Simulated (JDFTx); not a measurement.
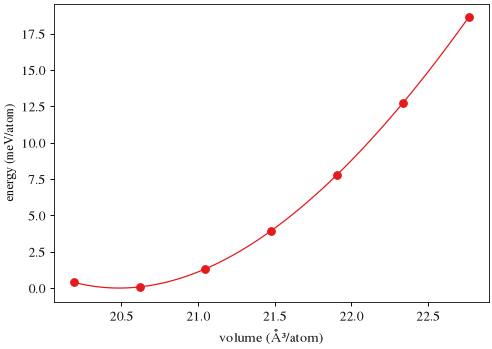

The plot gives the computed energy against volume.

Method: plane-wave DFT, no spin polarisation; energies at scaled volumes of the given cell, shape and fractions fixed, counted from the fit's minimum, third-order Birch-Murnaghan fit (JDFTx 1.7.0 (patched build)). Level: PBEsol.

**For which of these solids was it computed?**
A. Os, P6_3/mmc (No. 194)
B. NaCl, Pm-3m (No. 221)
C. BeS, F-43m (No. 216)

B, NaCl: energy from 0.08 meV/atom to 18.62 meV/atom, V0 20.48 Å³/atom, B0 28.8 GPa. The others give: BeS, energy from 0.17 meV/atom to 17.22 meV/atom, V0 14.17 Å³/atom, B0 97.2 GPa; Os, energy from 0.99 meV/atom to 75.82 meV/atom, V0 13.88 Å³/atom, B0 432 GPa.

For Os, limits of the calculation: shape and atomic fractions are frozen while scaling, which makes layered, chain and framework solids too stiff.
